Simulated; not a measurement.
**Strain and the band edges of ZnO**

What does a small strain do to the gap and valleys of ZnO? The cell was relaxed beforehand at this level; its volume lies 0.6 % under that of the starting entry.

Program: an electronic-structure code. Level of theory: DFT PBEsol, scalar-relativistic, plane waves, PAW; PAW set soft_1. Results are calculated unless marked as measured.

### 1. Set-up

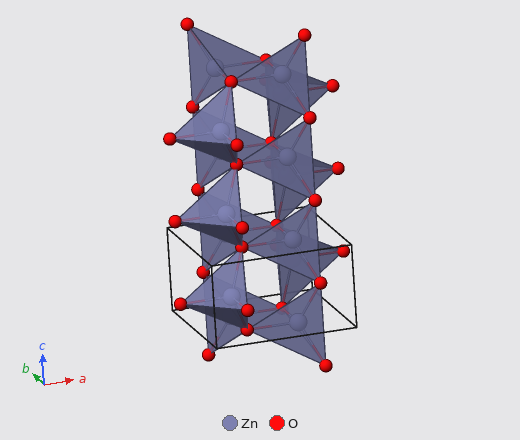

The starting structure, seen from a free direction (zinc blue, oxygen red). 1×1×3 cells are drawn. Some periodic images of atoms are drawn too.

### 2. Tighter thresholds

The runs that follow take small differences, which need a base closer to rest than an ordinary relaxation gives.

File input.yaml:

```yaml
crystal:
  lattice:
    - [5.5150930765, 0.0, 0.0]
    - [0.0, 5.5150930765, 0.0]
    - [0.0, 0.0, 3.2419469958]
  atoms:
    - { symbol: Zn, position: [0.1820363828, 0.1820363828, 0.5] }
    - { symbol: Zn, position: [0.8179636172, 0.8179636172, 0.5] }
    - { symbol: Zn, position: [0.6820363828, 0.3179636172, 0.0] }
    - { symbol: Zn, position: [0.3179636172, 0.6820363828, 0.0] }
    - { symbol: O, position: [0.8180455459, 0.1819544541, 0.5] }
    - { symbol: O, position: [0.1819544541, 0.8180455459, 0.5] }
    - { symbol: O, position: [0.6819544541, 0.6819544541, 0.0] }
    - { symbol: O, position: [0.3180455459, 0.3180455459, 0.0] }
kpoints:
  mp_grid: { grid: [4, 4, 8] }
hamiltonian:
  xc: pbesol
  pseudopotentials: { kind: paw, paw: { folder: soft_1 }, xc_functional: pbe }
scf:
  occupations: { method: fixed }
output:
  forces: true
  stress: true
  eigenvalues: true
basis:
  ecutwfc: 600.0
relax:
  adjacent_minimum: "off"
  f_tol: 0.001
  max_steps: 60
  cell: { stress_tol: 0.01 }
```

On the command line:

```sh
> dft run input.yaml --threads 4 --pin off --max-ram 16384MiB --backend cpu --events-out ev --progress --plain --runs-dir out
```

Numbers of over 12 decimals in the logs are rounded to 6 here.

The program printed:

```text
Engine: dft, aarch64-unknown-linux-gnu
Pseudopotentials: kind: paw
Pseudopotential: Zn, paw, valence charge 12, recommended cutoff 420 eV (normal), soft_1/Zn.paw
Pseudopotential: O, paw, valence charge 6, recommended cutoff 420 eV (normal), soft_1/O.paw
Functional definition: PBEsol
  exchange = pbesol_x
  correlation = pbesol_c
Crystal: 8 atoms, lattice volume = 98.608 Å³
[...]
- [0, 5.517157, 0]
    - [0, 0, 3.240609]
  atoms:
    - { symbol: Zn, position: [0.181938, 0.181938, 0.5] }
    - { symbol: Zn, position: [0.818062, 0.818062, 0.5] }
    - { symbol: Zn, position: [0.681938, 0.318062, 0] }
    - { symbol: Zn, position: [0.318062, 0.681938, 0] }
    - { symbol: O, position: [0.818154, 0.181846, 0.5] }
    - { symbol: O, position: [0.181846, 0.818154, 0.5] }
    - { symbol: O, position: [0.681846, 0.681846, 0] }
    - { symbol: O, position: [0.318154, 0.318154, 0] }
[key lines of the parts left out:]
SCF converged after 6 iterations
Free energy (F): -15368.314582 eV
Fermi energy:    6.676222 eV
P = ⅓ Tr σ = 0.0010 GPa (0.010 kbar)
```

The job ended after 13 s (4 threads of Arm Neoverse V2, shared host; peak memory 0.59 GiB).

Little changed from the start: no atom moved by 0.005 Å and no cell edge by 0.1 %.

This step gave:

| Item | Value |
| --- | --- |
| free energy | -15368.3146 eV |
| pressure | 9.56e-4 GPa |
| energy per atom | -1921.0393 eV |
| volume per atom | 12.33 Å³/atom |
| VBM k | 0, 0, 0 |
| CBM k | 0, 0, 0 |
| gap on the ground-state mesh | 0.7007 eV |
| direct gap on the ground-state mesh | 0.7007 eV |

### 3. Curvature at the band edges

Central differences along 13 directions give the curvature at each extremum. Two step lengths are used, which the caption names.

File input.yaml:

```yaml
crystal:
  lattice:
    - [5.5171567181, 0.0, 0.0]
    - [0.0, 5.5171567181, 0.0]
    - [0.0, 0.0, 3.2406092381]
  atoms:
    - { symbol: Zn, position: [0.1819376751, 0.1819376751, 0.5] }
    - { symbol: Zn, position: [0.8180623249, 0.8180623249, 0.5] }
    - { symbol: Zn, position: [0.6819376751, 0.3180623249, 0.0] }
    - { symbol: Zn, position: [0.3180623249, 0.6819376751, 0.0] }
    - { symbol: O, position: [0.818154031, 0.181845969, 0.5] }
    - { symbol: O, position: [0.181845969, 0.818154031, 0.5] }
    - { symbol: O, position: [0.681845969, 0.681845969, 0.0] }
    - { symbol: O, position: [0.318154031, 0.318154031, 0.0] }
kpoints:
  mp_grid: { grid: [4, 4, 8] }
hamiltonian:
  xc: pbesol
  pseudopotentials: { kind: paw, paw: { folder: soft_1 }, xc_functional: pbe }
scf:
  occupations: { method: gaussian, width: 0.01 }
  n_extra_bands: 14
output:
  eigenvalues: true
  eigenstates:
    kpoints:
      - [0.0, 0.0, 0.0]
      - [0.007024662, 0.0, 0.0]
      - [0.0, 0.007024662, 0.0]
      - [0.0, 0.0, 0.004126072]
      - [0.004967186, 0.004967186, 0.0]
      - [0.004967186, -0.004967186, 0.0]
      - [0.004967186, 0.0, 0.002917573]
      - [0.004967186, 0.0, -0.002917573]
      [... 98 more points cut here ...]
basis:
  ecutwfc: 600.0
checkpoint:
  read: start.run
  write: ck
  compress: false
  write_wavefunctions: false
  write_every: 100000
```

The program printed:

```text
Warning: checkpoint.read: basis.xc_grid differs: saved 2, current 1 (points along each axis for each point of the dense box; where the key is left out runs that use forces, runs that use the stress, dielectric runs by a finite field, finite-displacement phonons, runs of phonons.displacement_patterns under a GGA or a meta-GGA, phonons by method: dfpt, dielectric runs by the response, runs on support functions, runs on [...]
[...]
--- Band table (eV; the first three rows and the last of 30) ---
  k-point 0: bands = [... 32 lower, 6.1801, 6.4722, 6.4722, 6.6762, 7.3769, 11.8850, 11.8850, 13.4881, ... 10 higher]
  k-point 1: bands = [... 32 lower, 5.9754, 6.1076, 6.3690, 6.3690, 8.2342, 12.3239, 12.3239, 13.9075, ... 10 higher]
  k-point 2: bands = [... 32 lower, 5.2386, 5.8731, 6.0682, 6.0682, 9.5039, 13.3161, 13.3161, 14.0028, ... 10 higher]
  k-point 29: bands = [... 32 lower, 5.2612, 5.2612, 5.3088, 5.3088, 12.0589, 12.0589, 12.5421, 12.5421, ... 10 higher]
[key lines of the parts left out:]
SCF converged after 3 iterations
Free energy (F): -15368.314608 eV
Fermi energy:    7.026566 eV
```

It took 11 s on 4 threads; peak memory 0.71 GiB; 43 s of CPU time.

Numbers from this step:

- gap: 0.7007 eV
- least direct gap at the extrema: 0.7007 eV

Principal masses from central differences at 0.008 and 0.03 1/Å; none where several bands meet, where no mass tensor could be fitted or where the gap at the point is too small for a parabola. Band extrema:

```csv
band,point,k1,k2,k3,valleys in the zone,degeneracy,E - E_VBM (eV),direct gap there (eV),m1 (m_e),m2 (m_e),m3 (m_e),DOS mass of one valley (m_e),conductivity mass (m_e),non-parabolicity (1/eV)
conduction,Γ,0,0,0,1,1,0.7007,0.7007,0.128,0.164,0.164,0.151,0.15,-
valence,Γ,0,0,0,1,1,0,0.7007,0.14,2.43,2.43,0.938,0.376,-
```

The refined gap is 0.701 eV, within a few meV of the value on the ground-state mesh.

### 4. Strained cell: uniform, +0.5 %

Uniform scaling of the cell gives the volume potentials and the stiffness against it.

The cell differs from the one that the last finished run ended in (a 5.517 → 5.545 Å, b 5.517 → 5.545 Å, c 3.241 → 3.257 Å).

File input.yaml:

```yaml
crystal:
  lattice:
    - [5.5447425017, 0.0, 0.0]
    - [0.0, 5.5447425017, 0.0]
    - [0.0, 0.0, 3.2568122843]
  atoms:
    - { symbol: Zn, position: [0.1819376751, 0.1819376751, 0.5] }
    - { symbol: Zn, position: [0.8180623249, 0.8180623249, 0.5] }
    - { symbol: Zn, position: [0.6819376751, 0.3180623249, 0.0] }
    - { symbol: Zn, position: [0.3180623249, 0.6819376751, 0.0] }
    - { symbol: O, position: [0.818154031, 0.181845969, 0.5] }
    - { symbol: O, position: [0.181845969, 0.818154031, 0.5] }
    - { symbol: O, position: [0.681845969, 0.681845969, 0.0] }
    - { symbol: O, position: [0.318154031, 0.318154031, 0.0] }
kpoints:
  mp_grid: { grid: [4, 4, 6] }
hamiltonian:
  xc: pbesol
  pseudopotentials: { kind: paw, paw: { folder: soft_1 }, xc_functional: pbe }
scf:
  occupations: { method: gaussian, width: 0.01 }
  n_extra_bands: 9
output:
  forces: true
  stress: true
  eigenvalues: true
  eigenstates: { kpoints: [[0.0, 0.0, 0.0], [0.0, 0.0, 0.0]] }
  write_potential: true
  volumetric_format: npy
basis:
  ecutwfc: 600.0
relax:
  adjacent_minimum: "off"
  f_tol: 0.002
  max_steps: 30
```

The program printed:

```text
[...]
atoms:
    - { symbol: Zn, position: [0.181820, 0.181820, 0.500000] }
    - { symbol: Zn, position: [0.818180, 0.818180, 0.500000] }
    - { symbol: Zn, position: [0.681820, 0.318180, 0.0] }
    - { symbol: Zn, position: [0.318180, 0.681820, 0.0] }
    - { symbol: O, position: [0.818188, 0.181812, 0.500000] }
    - { symbol: O, position: [0.181812, 0.818188, 0.500000] }
    - { symbol: O, position: [0.681812, 0.681812, 0.0] }
    - { symbol: O, position: [0.318188, 0.318188, 0.0] }
[key lines of the parts left out:]
SCF converged after 5 iterations
Free energy (F): -15368.303634 eV
Fermi energy:    6.798898 eV
P = ⅓ Tr σ = -1.9910 GPa (-19.910 kbar)
```

Wall time 8.9 s (4 threads); peak memory 0.57 GiB; 34 s of CPU time.

No atom moved by 0.005 Å in the relaxation.

A gap read on the k-mesh alone can miss the band edges.

From the run's Fermi level; bands 1 to 36 are filled. Levels at the listed points:

```csv
k1,k2,k3,band 34 (eV),band 35 (eV),band 36 (eV),band 37 (eV),band 38 (eV),band 39 (eV)
0,0,0,-0.5374,-0.5374,-0.3437,0.3437,4.811,4.811
0,0,0,-0.5374,-0.5374,-0.3437,0.3437,4.811,4.811
```

The pressure is -1.99 GPa.

### 5. Strained cell: uniform, -0.5 %

The same strain reversed: the difference of the two runs gives the linear term.

The cell differs from the one that the last finished run ended in (a 5.545 → 5.490 Å, b 5.545 → 5.490 Å, c 3.257 → 3.224 Å).

input.yaml, as its differences from that of step 4:

```diff
@@ -2,5 +2,5 @@
   lattice:
-    - [5.5447425017, 0.0, 0.0]
-    - [0.0, 5.5447425017, 0.0]
-    - [0.0, 0.0, 3.2568122843]
+    - [5.4895709345, 0.0, 0.0]
+    - [0.0, 5.4895709345, 0.0]
+    - [0.0, 0.0, 3.224406192]
   atoms:
```

The program printed:

```text
[...]
Crystal: 8 atoms, lattice volume = 97.169 Å³
Basis set: ecut = 600 eV, 3233 PW (Γ), exchange–correlation on 90×90×54 points (8 copies of the dense FFT grid, shifted against one another)
Bands: 45, of which v1, the nominal top of the filled ones, is band 36 counted from 1 (35 counted from 0)
Symmetry: 16 space group operations
[...]
atoms:
    - { symbol: Zn, position: [0.182031, 0.182031, 0.5] }
    - { symbol: Zn, position: [0.817969, 0.817969, 0.5] }
    - { symbol: Zn, position: [0.682031, 0.317969, 0] }
    - { symbol: Zn, position: [0.317969, 0.682031, 0] }
    - { symbol: O, position: [0.818091, 0.181909, 0.5] }
    - { symbol: O, position: [0.181909, 0.818091, 0.5] }
    - { symbol: O, position: [0.681909, 0.681909, 0] }
    - { symbol: O, position: [0.318091, 0.318091, 0] }
[key lines of the parts left out:]
SCF converged after 4 iterations
Free energy (F): -15368.303279 eV
Fermi energy:    7.260492 eV
P = ⅓ Tr σ = 2.1409 GPa (21.409 kbar)
```

Run time: 8.6 s. Hardware: 4 threads; peak memory 0.56 GiB.

No atom moved by 0.005 Å in the relaxation.

From the run's Fermi level; bands 1 to 36 are filled. Levels at the listed points:

```csv
k1,k2,k3,band 34 (eV),band 35 (eV),band 36 (eV),band 37 (eV),band 38 (eV),band 39 (eV)
0,0,0,-0.5715,-0.5715,-0.3562,0.3562,4.905,4.905
0,0,0,-0.5715,-0.5715,-0.3562,0.3562,4.905,4.905
```

The pressure is 2.14 GPa.

### 6. Strained cell: along x, +0.5 %

A stretch along x gives the potentials and stresses for that axis.

The cell differs from the one that the last finished run ended in (a 5.490 → 5.545 Å, b 5.490 → 5.517 Å, c 3.224 → 3.241 Å).

input.yaml, as its differences from that of step 5:

```diff
@@ -2,5 +2,5 @@
   lattice:
-    - [5.4895709345, 0.0, 0.0]
-    - [0.0, 5.4895709345, 0.0]
-    - [0.0, 0.0, 3.224406192]
+    - [5.5447425017, 0.0, 0.0]
+    - [0.0, 5.5171567181, 0.0]
+    - [0.0, 0.0, 3.2406092381]
   atoms:
```

The program printed:

```text
[...]
Crystal: 8 atoms, lattice volume = 99.134 Å³
Basis set: ecut = 600 eV, 3301 PW (Γ), exchange–correlation on 90×90×54 points (8 copies of the dense FFT grid, shifted against one another)
Bands: 45, of which v1, the nominal top of the filled ones, is band 36 counted from 1 (35 counted from 0)
Symmetry: 8 space group operations
[...]
atoms:
    - { symbol: Zn, position: [0.181742, 0.181685, 0.5] }
    - { symbol: Zn, position: [0.818258, 0.818315, 0.5] }
    - { symbol: Zn, position: [0.681742, 0.318315, 0.0] }
    - { symbol: Zn, position: [0.318258, 0.681685, 0.0] }
    - { symbol: O, position: [0.819332, 0.182684, 0.5] }
    - { symbol: O, position: [0.180668, 0.817316, 0.5] }
    - { symbol: O, position: [0.680668, 0.682684, 0.0] }
    - { symbol: O, position: [0.319332, 0.317316, 0.0] }
[key lines of the parts left out:]
SCF converged after 4 iterations
Free energy (F): -15368.311788 eV
Fermi energy:    6.954456 eV
P = ⅓ Tr σ = -0.6306 GPa (-6.306 kbar)
```

The job ended after 16 s (4 threads; peak memory 0.62 GiB).

The steps of the relaxation:

```csv
step,energy less that of the first step (eV),largest force component (eV/Å)
1,0.0000,0.0421
2,-0.0002,0.0330
3,-0.0006,0.0010
4,-0.0006,0.0010
```

The run keeps the 8 symmetry operations that it works with, so distortions that break them were not tested.

The relaxed structure:

```xyz
8
Lattice="5.5447 0.0000 0.0000 0.0000 5.5172 0.0000 0.0000 0.0000 3.2406" Properties=species:S:1:pos:R:3 pbc="T T T"
Zn    1.0077    1.0024    1.6203
Zn    4.5370    4.5148    1.6203
Zn    3.7801    1.7562    0.0000
Zn    1.7647    3.7610    0.0000
O     4.5430    1.0079    1.6203
O     1.0018    4.5093    1.6203
O     3.7741    3.7665    0.0000
O     1.7706    1.7507    0.0000
```

From the run's Fermi level; bands 1 to 36 are filled. Levels at the listed points:

```csv
k1,k2,k3,band 34 (eV),band 35 (eV),band 36 (eV),band 37 (eV),band 38 (eV),band 39 (eV)
0,0,0,-0.5561,-0.5533,-0.3456,0.3456,4.829,4.858
0,0,0,-0.5561,-0.5533,-0.3456,0.3456,4.829,4.858
```

First to last step the energy falls by 0.001 eV; the largest move, 0.008 Å, is that of O6 and 3 other atoms alike.

### 7. Strained cell: along x, -0.5 %

The opposite sign, so that central differences cancel the even orders.

The cell differs from the one that the last finished run ended in (a 5.545 → 5.490 Å).

input.yaml, as its differences from that of step 6:

```diff
@@ -2,3 +2,3 @@
   lattice:
-    - [5.5447425017, 0.0, 0.0]
+    - [5.4895709345, 0.0, 0.0]
     - [0.0, 5.5171567181, 0.0]
```

The program printed:

```text
[...]
Crystal: 8 atoms, lattice volume = 98.148 Å³
Basis set: ecut = 600 eV, 3275 PW (Γ), exchange–correlation on 90×90×54 points (8 copies of the dense FFT grid, shifted against one another)
Bands: 45, of which v1, the nominal top of the filled ones, is band 36 counted from 1 (35 counted from 0)
Symmetry: 8 space group operations
[...]
atoms:
    - { symbol: Zn, position: [0.182106, 0.182114, 0.5] }
    - { symbol: Zn, position: [0.817894, 0.817886, 0.5] }
    - { symbol: Zn, position: [0.682106, 0.317886, 0] }
    - { symbol: Zn, position: [0.317894, 0.682114, 0] }
    - { symbol: O, position: [0.816931, 0.181138, 0.5] }
    - { symbol: O, position: [0.183069, 0.818862, 0.5] }
    - { symbol: O, position: [0.683069, 0.681138, -1.1501604692988684e-19] }
    - { symbol: O, position: [0.316931, 0.318862, 1.1501604692988684e-19] }
[key lines of the parts left out:]
SCF converged after 4 iterations
Free energy (F): -15368.311840 eV
Fermi energy:    7.100307 eV
P = ⅓ Tr σ = 0.6403 GPa (6.403 kbar)
```

The job ended after 15 s (4 threads; peak memory 0.61 GiB).

Relaxation path:

```csv
step,energy less that of the first step (eV),largest force component (eV/Å)
1,0.0000,0.0484
2,-0.0003,0.0370
3,-0.0007,0.0011
4,-0.0007,0.0011
```

Forces are held to the 8 operations that the run works with; a distortion that breaks them can't arise in this run.

Final coordinates:

```xyz
8
Lattice="5.4896 0.0000 0.0000 0.0000 5.5172 0.0000 0.0000 0.0000 3.2406" Properties=species:S:1:pos:R:3 pbc="T T T"
Zn    0.9997    1.0048    1.6203
Zn    4.4899    4.5124    1.6203
Zn    3.7445    1.7538    0.0000
Zn    1.7451    3.7633    0.0000
O     4.4846    0.9994    1.6203
O     1.0050    4.5178    1.6203
O     3.7498    3.7579    0.0000
O     1.7398    1.7592    0.0000
```

From the run's Fermi level; bands 1 to 36 are filled. Levels at the listed points:

```csv
k1,k2,k3,band 34 (eV),band 35 (eV),band 36 (eV),band 37 (eV),band 38 (eV),band 39 (eV)
0,0,0,-0.5557,-0.5527,-0.3545,0.3545,4.858,4.886
0,0,0,-0.5557,-0.5527,-0.3545,0.3545,4.858,4.886
```

[end of part 1 of 2]

[Launcher and loader lines and one remark on files are left out of these logs.]

[Logs are printed without paths, hosts, clocks, repeated set-up lines and the standing remarks that a program may print on its own settings, such as how far it seeks lower states.]

[Hosts, paths, dates, database ids (printed as entryN), source tags and the programs' standing remarks are cut or masked in the printed files.]
